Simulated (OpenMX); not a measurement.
Input file:

```
System.CurrrentDirectory             ./
System.Name                          Ca
DATA.PATH                            ./DFT_DATA13
level.of.stdout                      1
level.of.fileout                     1
Species.Number                       1
<Definition.of.Atomic.Species
  Ca  Ca9.0-s3p2d1           Ca_PBE13
Definition.of.Atomic.Species>

Atoms.Number                         1
Atoms.SpeciesAndCoordinates.Unit     FRAC
<Atoms.SpeciesAndCoordinates
    1  Ca    0.0000000000    0.0000000000    0.0000000000   5.185  4.815    73.83  132.95   73.83  132.95  1  off
Atoms.SpeciesAndCoordinates>

Atoms.UnitVectors.Unit               Ang
<Atoms.UnitVectors
     0.0000000000    2.7942000000    2.7942000000
     2.7942000000    0.0000000000    2.7942000000
     2.7942000000    2.7942000000    0.0000000000
Atoms.UnitVectors>

scf.XcType                           GGA-PBE
scf.SpinPolarization                 nc
scf.SpinOrbit.Coupling               on
scf.Constraint.NC.Spin               on
scf.Constraint.NC.Spin.v             1.0
scf.ElectronicTemperature            580.226
scf.energycutoff                     300.0
scf.maxIter                          100
scf.EigenvalueSolver                 band
scf.Kgrid                            7 7 7
scf.Mixing.Type                      rmm-diisk
scf.Init.Mixing.Weight               0.05
scf.Min.Mixing.Weight                0.001
scf.Max.Mixing.Weight                0.3
scf.Mixing.History                   25
scf.Mixing.StartPulay                8
scf.criterion                        1.0e-7
MD.Type                              nomd
Voronoi.charge                       on
Energy.Decomposition                 on
Voronoi.orbital.moment               on
```

Launched as:

```sh
openmx Ca.dat -nt 1 > Ca.std
```

Below, planes, directions and counts refer to the conventional cell (a = 5.59 Å, b = 5.59 Å, c = 5.59 Å, α = 90.00°, β = 90.00°, γ = 90.00°).

Space group Fm-3m.

Method: Kohn-Sham DFT of a periodic cell, PBE, spin-orbit coupling, OpenMX 2013 PBE set in OpenMX.

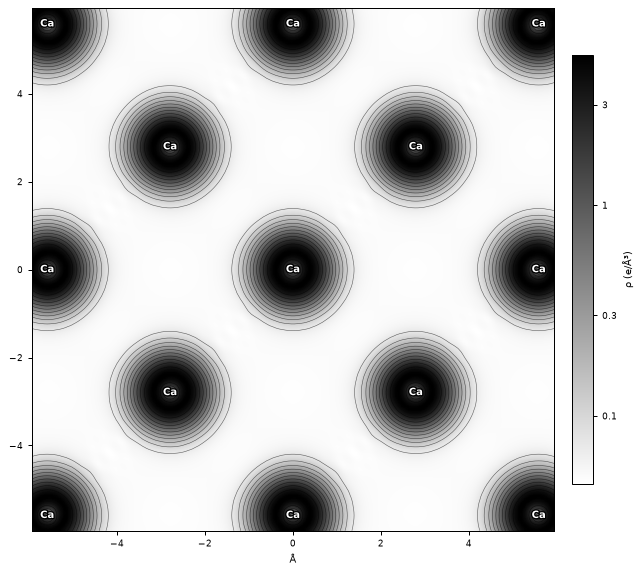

Ca. Valence charge density (pseudo) on the (010) plane of the conventional cell.

> What do the fields say about this system?

The section cuts through Ca sites. Ca–Ca (3.95 Å): the density is about 0.05 e/Å³ at the midpoint. Between the atoms the lowest density in this plane is 0.05 e/Å³.

The OpenMX run behind this took 2.9 min of wall time on one thread of Arm Neoverse V2. The host was shared, so the time is rough.
